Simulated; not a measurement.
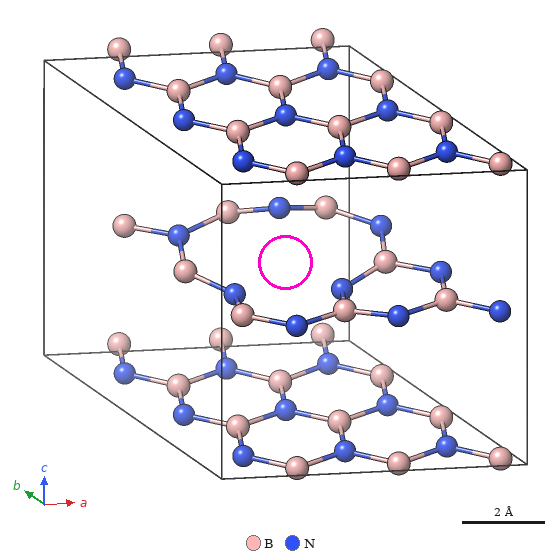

An orthographic ball-and-stick view of the structure, from a general direction. One supercell is outlined, and atoms on its boundary appear in each equivalent place. The host is BN, in a cell of 36 sites, and the cell carries a charge of -2. A ring marks the defect's site.

Identify the point defect.

Answer. A boron vacancy. Around the empty site lie three N at about 1.6 to 1.7 Å.

Level of theory and settings: DFT PBE, scalar-relativistic, plane waves, PAW, 420 eV cutoff, a 2×2×2 sampling of the Brillouin zone, Gaussian smearing of 0.01 eV, collinear spins.

Does a spin moment come with the defect?

Answer. Yes, 1.0 μB in the cell.

The atoms were relaxed in the host's cell with DFT PBE, scalar-relativistic, plane waves, PAW.

The PBE relaxation behind this (35 atoms in its input) took 43 s of wall time on 4 threads of Arm Neoverse V1, with a peak memory of 1.6 GiB. The machine was shared, and the program was a development build.
